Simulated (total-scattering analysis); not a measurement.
# The surroundings of an atom in liquid Co

The sample is liquid Co at 2560 K, 448 atoms in a periodic box. The method: classical molecular dynamics, 2NN MEAM potential (Wang, Kwon, Kim and Lee, npj Comput. Mater. 9, 60 (2023)). The density is 7.40 g/cm³. All curves are averages over 5.2 ps.

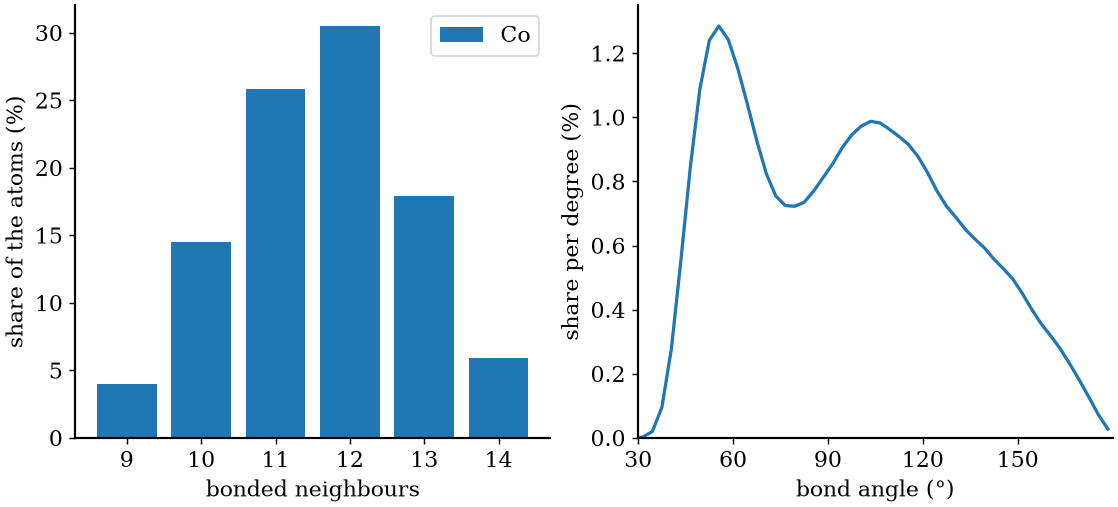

Two atoms count as bonded up to 3.36 Å for Co–Co, the first minimum of their pair function. 30 % of the Co atoms have 12 neighbours (11.64 on average). The angles between two bonds at an atom cluster around 56° and 104°. An angle near 60° belongs to three atoms that are all neighbours of one another, as in dense packings.

Cost of the run (LAMMPS, dynamics of 29037 steps in all, Co, 448 atoms): 4.4 min of wall time on 1 thread of Intel Xeon Platinum 8375C at 2.90GHz (Ice Lake), shared host.
